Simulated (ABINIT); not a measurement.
# BaF2 (Frankdicksonite): G0W0 with ABINIT, start to end, part 2 of 3

Wanted: ground state, empty states, screening and self-energy for BaF2 (Frankdicksonite).

ABINIT 10.8.3; LDA and many-body steps on it, plane waves. Known limits of the many-body steps: not at the basis limit; no spin-orbit coupling.

So far. Step 2 (Ground state): The gap is indirect, with the least direct gap 0.07 eV higher.

### 3. Bands along the symmetry lines

Level of this step: DFT, LDA, plane waves, norm-conserving pseudopotentials (ABINIT).

The cheap functional maps the bands first; the places of the edges decide which points the dearer methods must see.

Contents of run.abi:

```
acell 3*1.0 Angstrom
rprim 
  0.000000000000 3.100050000000 3.100050000000
  3.100050000000 0.000000000000 3.100050000000
  3.100050000000 3.100050000000 0.000000000000
ntypat 2
znucl 56 9
natom 3
typat 1 2 2
xred 
  0.000000000000 0.000000000000 0.000000000000
  0.250000000000 0.250000000000 0.250000000000
  0.750000000000 0.750000000000 0.750000000000
pp_dirpath "pseudos"
pseudos "Ba.upf, F.upf"
ecut 36
iscf -2
irdden 1
kptopt 0
nkpt 50
kpt 
  0.00000000 0.00000000 0.00000000
  0.06250000 0.00000000 0.06250000
  0.12500000 0.00000000 0.12500000
  0.18750000 0.00000000 0.18750000
  0.25000000 0.00000000 0.25000000
  0.31250000 0.00000000 0.31250000
  0.37500000 0.00000000 0.37500000
  0.43750000 0.00000000 0.43750000
  0.50000000 0.00000000 0.50000000
  0.51562500 0.03125000 0.51562500
  0.53125000 0.06250000 0.53125000
  0.54687500 0.09375000 0.54687500
  0.56250000 0.12500000 0.56250000
  0.57812500 0.15625000 0.57812500
  0.59375000 0.18750000 0.59375000
  0.60937500 0.21875000 0.60937500
  0.62500000 0.25000000 0.62500000
  0.37500000 0.37500000 0.75000000
  0.32812500 0.32812500 0.65625000
  0.28125000 0.28125000 0.56250000
  0.23437500 0.23437500 0.46875000
  0.18750000 0.18750000 0.37500000
  0.14062500 0.14062500 0.28125000
  0.09375000 0.09375000 0.18750000
  0.04687500 0.04687500 0.09375000
  0.00000000 0.00000000 0.00000000
  0.06250000 0.06250000 0.06250000
  0.12500000 0.12500000 0.12500000
  0.18750000 0.18750000 0.18750000
  0.25000000 0.25000000 0.25000000
  0.31250000 0.31250000 0.31250000
  0.37500000 0.37500000 0.37500000
  0.43750000 0.43750000 0.43750000
  0.50000000 0.50000000 0.50000000
  0.50000000 0.46875000 0.53125000
  0.50000000 0.43750000 0.56250000
  0.50000000 0.40625000 0.59375000
  0.50000000 0.37500000 0.62500000
  0.50000000 0.34375000 0.65625000
  0.50000000 0.31250000 0.68750000
  0.50000000 0.28125000 0.71875000
  0.50000000 0.25000000 0.75000000
  0.50000000 0.21875000 0.71875000
  0.50000000 0.18750000 0.68750000
  0.50000000 0.15625000 0.65625000
  0.50000000 0.12500000 0.62500000
  0.50000000 0.09375000 0.59375000
  0.50000000 0.06250000 0.56250000
  0.50000000 0.03125000 0.53125000
  0.50000000 0.00000000 0.50000000
istwfk *1
nband 19
nbdbuf 2
tolwfr 1e-08
nstep 40
prtwf 0
prtvol 0
indata_prefix "in"
outdata_prefix "out"
tmpdata_prefix "tmp"
```

The run is started by

```sh
$ OMP_NUM_THREADS=1 mpirun -n 4 abinit run.abi > log
```

Numbers of over 12 decimals in the logs are rounded to 6 here.

Output:

```text
.Version 10.8.3 of ABINIT. v10.8.2 released Aug 2026.

 Symmetries : space group Fm -3 m (#225); Bravais cF (face-center cubic)
[... echo of the input left out ...]
== DATASET  1 ==================================================================
-   mpi_nproc: 4, omp_nthreads: 1 (-1 if OMP is not activated)

--- !DatasetInfo
iteration_state: {dtset: 1, }
dimensions: {natom: 3, nkpt: 50, mband: 19, nsppol: 1, nspinor: 1, nspden: 1, mpw: 4184, }
cutoff_energies: {ecut:  36.0, pawecutdg:  -1.0, }
electrons: {nelect:   2.40000000E+01, charge:   0.00000000E+00, occopt:   1.00000000E+00, tsmear:   1.00000000E-02, }

 Real(R)+Recip(G) space primitive vectors, cartesian coordinates (Bohr,Bohr^-1):
 R(1)=  0.0000000  5.8582455  5.8582455  G(1)= -0.0853498  0.0853498  0.0853498
 R(2)=  5.8582455  0.0000000  5.8582455  G(2)=  0.0853498 -0.0853498  0.0853498
 R(3)=  5.8582455  5.8582455  0.0000000  G(3)=  0.0853498  0.0853498 -0.0853498
 Unit cell volume ucvol=  4.0209872E+02 bohr^3
 Angles (23,13,12)=  6.00000000E+01  6.00000000E+01  6.00000000E+01 degrees

 getcut: wavevector=  0.0000  0.0000  0.0000  ngfft=  48  48  48
         ecut(hartree)=     36.000   => boxcut(ratio)=   2.14507

--- Pseudopotential description ------------------------------------------------
- Ba Generated using ONCVPSP code by D. R. Hamann
- 56.00000  10.00000  180309                  znucl, zion, pspdat
12 -1012 2 -1 1912                            pspcod,pspxc,lmax,lloc,mmax
     nproj     2     2     2
  pspatm : epsatm=   25.95172157
         --- l  ekb(1:nproj) -->
             0    6.668455    0.685657
             1    5.046948    0.410312
             2    2.551809    0.419281
 pspatm: atomic psp has been read  and splines computed

- F Generated using ONCVPSP code by D. R. Hamann
-  9.00000   7.00000  201202                  znucl, zion, pspdat
12 -1012 2 -1 824                             pspcod,pspxc,lmax,lloc,mmax
     nproj     2     2     1
  pspatm : epsatm=    4.94580260
         --- l  ekb(1:nproj) -->
[...]
2   -2.364936
 pspatm: atomic psp has been read  and splines computed

--------------------------------------------------------------------------------

================================================================================
 prteigrs : about to open file out_EIG
 Non-SCF case, kpt    1 (  0.00000  0.00000  0.00000), residuals and eigenvalues=
  4.19E-09  8.06E-10  2.04E-09  3.59E-09  5.01E-09  5.64E-09  2.26E-09  3.09E-09
  6.67E-09  3.01E-09  4.67E-09  4.80E-09  3.91E-09  4.22E-09  5.76E-09  1.29E-09
[...]
-8.3053E-01 -6.6507E-01 -6.6420E-01 -2.7156E-01 -2.7156E-01 -2.7156E-01
 -4.2905E-02 -4.2905E-02 -4.2905E-02  9.8693E-03  9.8693E-03  9.8693E-03
  2.4970E-01  3.4961E-01  3.4961E-01  4.3126E-01  4.3126E-01  4.3126E-01
  5.6073E-01
 Non-SCF case, kpt    2 (  0.06250  0.00000  0.06250), residuals and eigenvalues=
  4.87E-09  1.63E-09  8.25E-10  5.95E-09  8.24E-09  9.28E-09  1.74E-09  6.80E-09
[...]
5.6104E-01
 Non-SCF case, kpt    3 (  0.12500  0.00000  0.12500), residuals and eigenvalues=
[...]
5.6218E-01
[...]
Non-SCF case, kpt   49 (  0.50000  0.03125  0.53125), residuals and eigenvalues=
[...]
5.4714E-01
 Non-SCF case, kpt   50 (  0.50000  0.00000  0.50000), residuals and eigenvalues=
[...]
-4.4740E-02 -1.8345E-04 -1.8345E-04  1.1293E-03  1.1293E-03  7.7618E-03
  2.7251E-01  3.4234E-01  4.0752E-01  4.5482E-01  4.5482E-01  4.7784E-01
  5.4757E-01

--- !ResultsGS
iteration_state: {dtset: 1, }
comment   : Summary of ground state results
lattice_vectors:
- [  0.0000000,   5.8582455,   5.8582455, ]
- [  5.8582455,   0.0000000,   5.8582455, ]
- [  5.8582455,   5.8582455,   0.0000000, ]
lattice_lengths: [   8.28481,    8.28481,    8.28481, ]
lattice_angles: [ 60.000,  60.000,  60.000, ] # degrees, (23, 13, 12)
lattice_volume:   4.0209872E+02
convergence: {deltae:  0.000E+00, res2:  0.000E+00, residm:  9.963E-09, diffor:  0.000E+00, }
etotal    :  -7.75813947E+01
entropy   :   0.00000000E+00
fermie    :   1.26191632E-02
cartesian_stress_tensor: null
pressure_GPa: null
xred      :
- [  0.0000E+00,   0.0000E+00,   0.0000E+00, Ba]
- [  2.5000E-01,   2.5000E-01,   2.5000E-01,  F]
- [  7.5000E-01,   7.5000E-01,   7.5000E-01,  F]
cartesian_forces: null
force_length_stats: {min: null, max: null, mean: null, }

 Integrated electronic density in atomic spheres:
 ------------------------------------------------
 Atom  Sphere_radius  Integrated_density
[...]
================================================================================

 ----iterations are completed or convergence reached----

 Mean square residual over all n,k,spin=   48.605E-10; max=  99.635E-10
 reduced coordinates (array xred) for    3 atoms
[...]
cartesian coordinates (angstrom) at end:
    1      0.000000     0.000000     0.000000
    2      1.550025     1.550025     1.550025
    3      4.650075     4.650075     4.650075
 length scales=  1.889726125908  1.889726125908  1.889726125908 bohr
              =  1.000000000000  1.000000000000  1.000000000000 angstroms
 prteigrs : about to open file out_EIG
 Eigenvalues (hartree) for nkpt=  50  k points:
 kpt#   1, nband= 19, wtk=  1.00000, kpt=  0.0000  0.0000  0.0000 (reduced coord)
[...]
kpt#   2, nband= 19, wtk=  1.00000, kpt=  0.0625  0.0000  0.0625 (reduced coord)
[...]
kpt#   3, nband= 19, wtk=  1.00000, kpt=  0.1250  0.0000  0.1250 (reduced coord)
[...]
kpt#  49, nband= 19, wtk=  1.00000, kpt=  0.5000  0.0313  0.5313 (reduced coord)
[...]
0.45485    0.48453    0.54714
 kpt#  50, nband= 19, wtk=  1.00000, kpt=  0.5000  0.0000  0.5000 (reduced coord)
  -0.82035   -0.67763   -0.66987   -0.28691   -0.28691   -0.26507   -0.04474   -0.00018
  -0.00018    0.00113    0.00113    0.00776    0.27251    0.34234    0.40752    0.45482
   0.45482    0.47784    0.54757

== END DATASET(S) ==============================================================
================================================================================

 -outvars: echo values of variables after computation  --------
            nband          19
             nkpt          50
          spgroup         225
 [... the other variables as echoed above ...]

 Calculation completed.
```

Wall time 13 s (4 MPI ranks of Arm Neoverse V2, shared host); peak memory 0.32 GiB.

This step gave:

```yaml
gap: 6.430 eV
k_of_the_valence_top: 0.2344, 0.2344, 0.4688
k_of_the_conduction_bottom: 0, 0, 0
least_direct_gap: 6.526 eV
```

The gap is 6.430 eV, −0.021 eV from the run before at this level.

The electronic bands at the labelled points (eV, zero at the top of the highest filled band):

```
    point  band 9  band 10  band 11  band 12  band 13  band 14  band 15  band 16
        Γ   -1.53    -0.10    -0.10    -0.10     6.43     9.15     9.15    11.37
        X   -0.37    -0.33    -0.33    -0.15     7.05     8.95    10.72    12.01
        U   -0.55    -0.36    -0.22    -0.18     7.33     9.31     9.90    10.61
jump to K   -0.55    -0.36    -0.22    -0.18     7.33     9.31     9.90    10.61
        Γ   -1.53    -0.10    -0.10    -0.10     6.43     9.15     9.15    11.37
        L   -0.69    -0.37    -0.18    -0.18     9.00     9.12     9.12     9.37
        W   -0.36    -0.36    -0.32    -0.21     7.34     9.76     9.82     9.82
        X   -0.37    -0.33    -0.33    -0.15     7.05     8.95    10.72    12.01
```

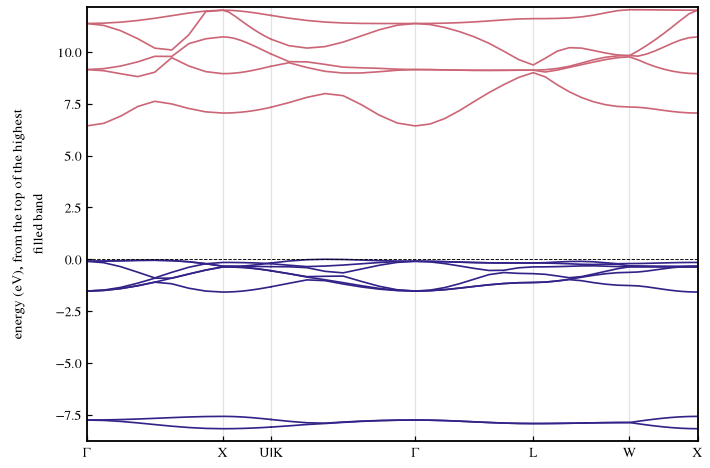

Electronic bands along the path; lines of filled and empty bands in two colours.

### 4. Empty states on the mesh, 4×4×4 mesh, 73 bands

The sums over transitions need many empty states on a uniform mesh; this step solves for them.

Contents of run.abi:

```
acell 3*1.0 Angstrom
rprim 
  0.000000000000 3.100050000000 3.100050000000
  3.100050000000 0.000000000000 3.100050000000
  3.100050000000 3.100050000000 0.000000000000
ntypat 2
znucl 56 9
natom 3
typat 1 2 2
xred 
  0.000000000000 0.000000000000 0.000000000000
  0.250000000000 0.250000000000 0.250000000000
  0.750000000000 0.750000000000 0.750000000000
pp_dirpath "pseudos"
pseudos "Ba.upf, F.upf"
ecut 36
ngkpt 4 4 4
nshiftk 1
shiftk 0 0 0
kptopt 1
chksymbreak 0
iscf -2
irdden 1
istwfk *1
nband 73
nbdbuf 6
tolwfr 1e-09
nstep 60
prtvol 0
indata_prefix "in"
outdata_prefix "out"
tmpdata_prefix "tmp"
```

Output:

```text
.Version 10.8.3 of ABINIT. v10.8.2 released Aug 2026.

 Symmetries : space group Fm -3 m (#225); Bravais cF (face-center cubic)
[... echo of the input left out ...]
== DATASET  1 ==================================================================
-   mpi_nproc: 4, omp_nthreads: 1 (-1 if OMP is not activated)

--- !DatasetInfo
iteration_state: {dtset: 1, }
dimensions: {natom: 3, nkpt: 8, mband: 73, nsppol: 1, nspinor: 1, nspden: 1, mpw: 4184, }
cutoff_energies: {ecut:  36.0, pawecutdg:  -1.0, }
electrons: {nelect:   2.40000000E+01, charge:   0.00000000E+00, occopt:   1.00000000E+00, tsmear:   1.00000000E-02, }

 Real(R)+Recip(G) space primitive vectors, cartesian coordinates (Bohr,Bohr^-1):
 R(1)=  0.0000000  5.8582455  5.8582455  G(1)= -0.0853498  0.0853498  0.0853498
 R(2)=  5.8582455  0.0000000  5.8582455  G(2)=  0.0853498 -0.0853498  0.0853498
 R(3)=  5.8582455  5.8582455  0.0000000  G(3)=  0.0853498  0.0853498 -0.0853498
 Unit cell volume ucvol=  4.0209872E+02 bohr^3
 Angles (23,13,12)=  6.00000000E+01  6.00000000E+01  6.00000000E+01 degrees

 getcut: wavevector=  0.0000  0.0000  0.0000  ngfft=  48  48  48
         ecut(hartree)=     36.000   => boxcut(ratio)=   2.14507

--- Pseudopotential description ------------------------------------------------
- Ba Generated using ONCVPSP code by D. R. Hamann
- 56.00000  10.00000  180309                  znucl, zion, pspdat
12 -1012 2 -1 1912                            pspcod,pspxc,lmax,lloc,mmax
     nproj     2     2     2
  pspatm : epsatm=   25.95172157
         --- l  ekb(1:nproj) -->
             0    6.668455    0.685657
             1    5.046948    0.410312
             2    2.551809    0.419281
 pspatm: atomic psp has been read  and splines computed

- F Generated using ONCVPSP code by D. R. Hamann
-  9.00000   7.00000  201202                  znucl, zion, pspdat
12 -1012 2 -1 824                             pspcod,pspxc,lmax,lloc,mmax
     nproj     2     2     1
  pspatm : epsatm=    4.94580260
         --- l  ekb(1:nproj) -->
[...]
2   -2.364936
 pspatm: atomic psp has been read  and splines computed

--------------------------------------------------------------------------------

================================================================================
 prteigrs : about to open file out_EIG
 Non-SCF case, kpt    1 (  0.00000  0.00000  0.00000), residuals and eigenvalues=
  9.41E-10  2.31E-10  2.26E-10  9.16E-11  1.24E-10  8.87E-10  7.16E-11  1.06E-10
  6.82E-10  5.82E-11  5.64E-10  8.63E-10  2.59E-10  3.43E-10  8.67E-10  5.13E-11
  6.80E-11  5.37E-10  4.21E-11  2.17E-10  3.65E-10  2.81E-10  9.33E-10  5.59E-11
[...]
6.66E-09
 -8.3053E-01 -6.6507E-01 -6.6420E-01 -2.7156E-01 -2.7156E-01 -2.7156E-01
 -4.2905E-02 -4.2905E-02 -4.2905E-02  9.8693E-03  9.8693E-03  9.8693E-03
  2.4970E-01  3.4961E-01  3.4961E-01  4.3126E-01  4.3126E-01  4.3126E-01
[...]
1.7754E+00  1.7754E+00  1.8924E+00  1.8924E+00  1.8924E+00  2.0633E+00
  2.0633E+00  2.0651E+00  2.0651E+00  2.0651E+00  2.0734E+00  2.0734E+00
  2.0734E+00
 prteigrs : prtvol=0 or 1, do not print more k-points.

--- !ResultsGS
iteration_state: {dtset: 1, }
comment   : Summary of ground state results
lattice_vectors:
- [  0.0000000,   5.8582455,   5.8582455, ]
- [  5.8582455,   0.0000000,   5.8582455, ]
- [  5.8582455,   5.8582455,   0.0000000, ]
lattice_lengths: [   8.28481,    8.28481,    8.28481, ]
lattice_angles: [ 60.000,  60.000,  60.000, ] # degrees, (23, 13, 12)
lattice_volume:   4.0209872E+02
convergence: {deltae:  0.000E+00, res2:  0.000E+00, residm:  9.873E-10, diffor:  0.000E+00, }
etotal    :  -7.75813947E+01
entropy   :   0.00000000E+00
fermie    :   1.26191632E-02
cartesian_stress_tensor: null
pressure_GPa: null
xred      :
- [  0.0000E+00,   0.0000E+00,   0.0000E+00, Ba]
- [  2.5000E-01,   2.5000E-01,   2.5000E-01,  F]
- [  7.5000E-01,   7.5000E-01,   7.5000E-01,  F]
cartesian_forces: null
force_length_stats: {min: null, max: null, mean: null, }

 Integrated electronic density in atomic spheres:
 ------------------------------------------------
 Atom  Sphere_radius  Integrated_density
[...]
================================================================================

 ----iterations are completed or convergence reached----

 Mean square residual over all n,k,spin=   37.157E-11; max=  98.735E-11
 reduced coordinates (array xred) for    3 atoms
[...]
0.250000000000      0.250000000000      0.250000000000
       0.750000000000      0.750000000000      0.750000000000

 cartesian coordinates (angstrom) at end:
    1      0.000000     0.000000     0.000000
    2      1.550025     1.550025     1.550025
    3      4.650075     4.650075     4.650075
 length scales=  1.889726125908  1.889726125908  1.889726125908 bohr
              =  1.000000000000  1.000000000000  1.000000000000 angstroms
 prteigrs : about to open file out_EIG
 Eigenvalues (hartree) for nkpt=   8  k points:
 kpt#   1, nband= 73, wtk=  0.01563, kpt=  0.0000  0.0000  0.0000 (reduced coord)
[...]
1.55347    1.55347    1.55347    1.77544    1.77544    1.77544    1.89242    1.89242
   1.89242    2.06329    2.06329    2.06510    2.06510    2.06510    2.07341    2.07341
   2.07341
 prteigrs : prtvol=0 or 1, do not print more k-points.

== END DATASET(S) ==============================================================
================================================================================

 -outvars: echo values of variables after computation  --------
            nband          73
             nkpt           8
          spgroup         225
 [... the other variables as echoed above ...]

 Calculation completed.
```

Elapsed: 13 s, on 4 MPI ranks; peak memory 0.31 GiB.

This step gave:

```yaml
gap: 6.433 eV
k_of_the_valence_top: -0.25, 0.25, 0
k_of_the_conduction_bottom: 0, 0, 0
least_direct_gap: 6.526 eV
k_points_computed: 8
lowest_point_of_the_top_converged_band_above_the_valence_top: 51.0790 eV
```

On this mesh the gap is 6.433 eV.

### 5. Screening, 4×4×4 mesh, 67 bands, screening to 106.1 eV

The RPA dielectric matrix is built and inverted for each q.

This step: RPA screening on LDA, plane waves, norm-conserving pseudopotentials.

Changes to run.abi since step 4:

```diff
@@ -21,10 +21,11 @@
 chksymbreak 0
-iscf -2
-irdden 1
 istwfk *1
-nband 73
-nbdbuf 6
-tolwfr 1e-09
-nstep 60
-prtvol 0
+occopt 1
+irdwfk 1
+optdriver 3
+nband 67
+ecuteps 3.9
+inclvkb 2
+awtr 1
+symchi 1
 indata_prefix "in"
```

Output:

```text
.Version 10.8.3 of ABINIT. v10.8.2 released Aug 2026.

 Symmetries : space group Fm -3 m (#225); Bravais cF (face-center cubic)
[... echo of the input left out ...]
== DATASET  1 ==================================================================
-   mpi_nproc: 4, omp_nthreads: 1 (-1 if OMP is not activated)

--- !DatasetInfo
iteration_state: {dtset: 1, }
dimensions: {natom: 3, nkpt: 8, mband: 67, nsppol: 1, nspinor: 1, nspden: 1, mpw: 4184, }
cutoff_energies: {ecut:  36.0, pawecutdg:  -1.0, }
electrons: {nelect:   2.40000000E+01, charge:   0.00000000E+00, occopt:   1.00000000E+00, tsmear:   1.00000000E-02, }

 SCREENING: Calculation of the susceptibility and dielectric matrices

 Based on a program developped by R.W. Godby, V. Olevano, G. Onida, and L. Reining.
 Incorporated in ABINIT by V. Olevano, G.-M. Rignanese, and M. Torrent.
.Using double precision arithmetic ; gwpc =  8

[... cell and pseudopotentials left out ...]
--------------------------------------------------------------------------------

 ==== K-mesh for the wavefunctions ====
 Number of points in the irreducible wedge :     8
[... list of points left out ...]
 Together with 48 symmetry operations and time-reversal symmetry
 yields    64 points in the full Brillouin Zone.

 ==== Q-mesh for the screening function ====
 Number of points in the irreducible wedge :     8
[... list of points left out ...]
 Together with 48 symmetry operations and time-reversal symmetry
 yields    64 points in the full Brillouin Zone.

 setmesh: FFT mesh size selected  =    30x   30x   30
          total number of points  =        27000

 vcoul_init : cutoff-mode = AUXILIARY_FUNCTION
 q-points for optical limit:   1
     1)      0.000010    0.000020    0.000030

- screening: taking advantage of time-reversal symmetry
- Maximum band index for partially occupied states nbvw = 12
- Remaining bands to be divided among processors   nbcw = 55
- Number of bands treated by each node ~13

 Number of electrons calculated from density =   24.0000; Expected =   24.0000
 average of density, n =  0.059687
 r_s =    1.5874
 omega_plasma =   23.5665 [eV]

 calculating chi0 at frequencies [eV] :
  1    0.000000E+00    0.000000E+00
  2    0.000000E+00    2.356649E+01

--------------------------------------------------------------------------------
  q-point number  1        q = ( 0.000000, 0.000000, 0.000000) [r.l.u.]
--------------------------------------------------------------------------------
[... chi0 elements left out ...]
 For q-point:  0.000010 0.000020 0.000030
  dielectric constant =   2.3053
  dielectric constant without local fields =   2.5649

  Average fulfillment of the sum rule on Im[epsilon] for q-point    1 :     52.78  [%]
[... wings left out ...]
  q-point number  2        q = ( 0.250000, 0.000000, 0.000000) [r.l.u.]
--------------------------------------------------------------------------------
[... chi0 elements left out ...]
  Average fulfillment of the sum rule on Im[epsilon] for q-point    2 :     67.39  [%]

 [... 6 further q-points ...]
```

It took 14 s on 4 MPI ranks; peak memory 0.78 GiB.

Numbers from this step:

```yaml
eps_infinity_with_local_fields_on_this_mesh_along_the_program_s_q_direction: 2.305
the_same_without_local_fields: 2.565
plasma_frequency: 23.57 eV
plane_waves_in_the_screening_matrix: 169
```

Local fields lower ε∞ by 10 %.

[end of part 2 of 3]

[Paths, hosts, dates, memory and timing lines, banners, echoed tables and standing remarks are left out of the program output.]

[Logs are printed without paths, hosts, clocks, repeated set-up lines and the standing remarks that a program may print on its own settings, such as how far it seeks lower states.]

[Runs of the session that timed out or met a known fault of the program may be left out.]

[Hosts, paths, dates, database ids (printed as entryN), source tags and the programs' standing remarks are cut or masked in the printed files.]

[G0W0 gaps are taken among the corrected bands and points alone; a level outside them can change the order at an edge.]

[Where the unnamed code stands beside ABINIT at settings called matched, ABINIT's density can come from a denser mesh and the files from another edition; pairs whose starting gaps differed by over 0.03 eV were left out, so agreement reads better than it is.]
